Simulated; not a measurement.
Two G0W0 runs on As2S3 (layers cut from the bulk crystal).

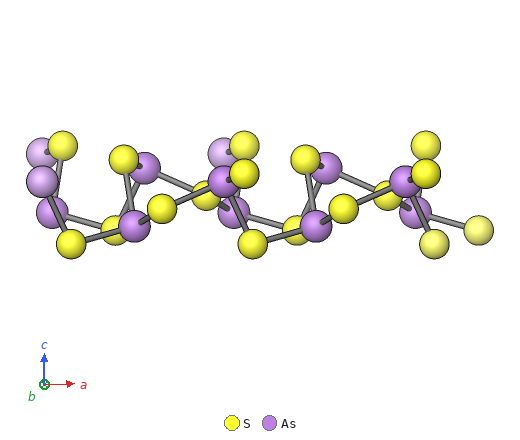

The structure (sulfur yellow, arsenic purple). 2×1×1 cells are drawn. Some periodic images of atoms are drawn too.

The cell holds 10 atoms: 6 S and 4 As. Cell: a = 5.867 Å, b = 8.612 Å, c = 28.300 Å, α = 90.0°, β = 90.0°, γ = 90.0°. It derives from As2S3. Vacuum lies along c.

```xyz
10
Lattice="5.8671 -0.0055 0.0000 0.0132 8.6120 0.0000 0.0000 0.0000 28.3000" Properties=species:S:1:pos:R:3
S     1.8053    6.6395   12.8719
S     0.3665    2.3296   12.8828
As    5.6311    7.5474   13.3584
As    2.4104    3.2403   13.3649
S     4.7355    5.5719   14.1151
S     3.2994    1.2678   14.1375
As    2.7414    6.3042   14.9307
As    5.3016    1.9894   14.9437
S     0.1030    8.4694   15.4281
S     2.0724    4.1735   15.4265
```

The structure was relaxed with PBE-D3(BJ). The runs that relaxed it are not among those shown.

The first (start PBE, 2×2×1 mesh, 980 empty bands, screening to 45 eV, PAW set soft_1 files; 4 threads of Arm Neoverse V1, shared host) gave, on its mesh: starting gap 2.21 eV, G0W0 gap 3.83 eV, mean of 1 + 4πα/V (set by the cell height) 1.70, 14 min.

The second gave: starting gap 2.21 eV, G0W0 gap 3.94 eV, mean of 1 + 4πα/V (set by the cell height) 1.77, 70 s.

**Question.** What was changed in the input? Choose among start, files, mesh, bands and cutoff, frequency model or another key.

Changed: empty bands from 980 to 161 and screening cutoff (eV) from 45.0 to 13.5. The starting gap stayed, which rules out the functional and points to the GW step. Other changes could give like numbers; this is the one that was made.

Limits: not at the basis limit; coarse mesh for a sheet; no spin-orbit coupling.

[Paths, hosts, dates, memory and timing lines, banners, echoed tables and standing remarks are left out of the program output.]

[Logs are printed without paths, hosts, clocks, repeated set-up lines and the standing remarks that a program may print on its own settings, such as how far it seeks lower states.]

[Runs of the session that timed out or met a known fault of the program may be left out.]

[Cells called generated may have been cut or substituted from an entry of the Crystallography Open Database or the Materials Project.]

[Hosts, paths, dates, database ids (printed as entryN), source tags and the programs' standing remarks are cut or masked in the printed files.]
